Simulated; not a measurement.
# How the lattice of NaCl takes up heat

NaCl in the cubic space group Fm3̄m; a = 5.578 Å. The phonons behind the curve were computed with PBE+D3(BJ) by density-functional perturbation theory on 4 × 4 × 4 wavevectors (a plane-wave cutoff of 420 eV and 8 × 8 × 8 k-points), at the computed lattice constants.

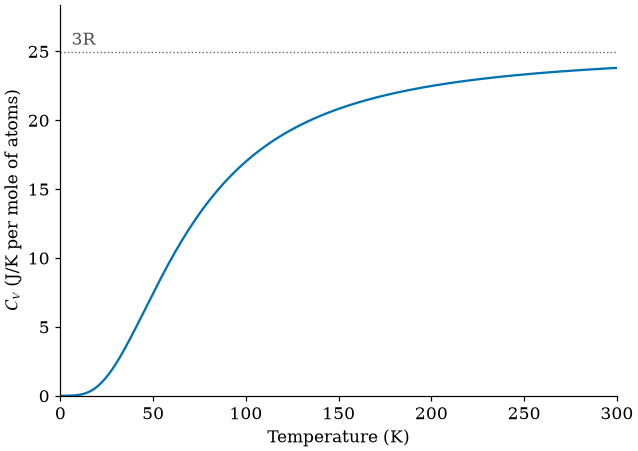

At 300 K the heat capacity is 23.8 J/K per mole of atoms, 95 % of the classical 3R = 24.9. It passes half of the classical value at 71 K. The highest phonon frequency is 264 cm⁻¹, which corresponds to 379 K: far below that temperature the stiffest modes are hardly excited. The calculation is harmonic and at constant volume, so a measured heat capacity at constant pressure lies somewhat higher at high temperature.

Measured cost: 58 s on 4 threads of Intel Xeon Platinum 8175M at 2.50GHz (Skylake/Cascade Lake), shared host (DFPT phonons, PBE+D3(BJ), NaCl, 2 atoms, k-mesh 8×8×8, cutoff 420 eV, q-mesh 4×4×4).
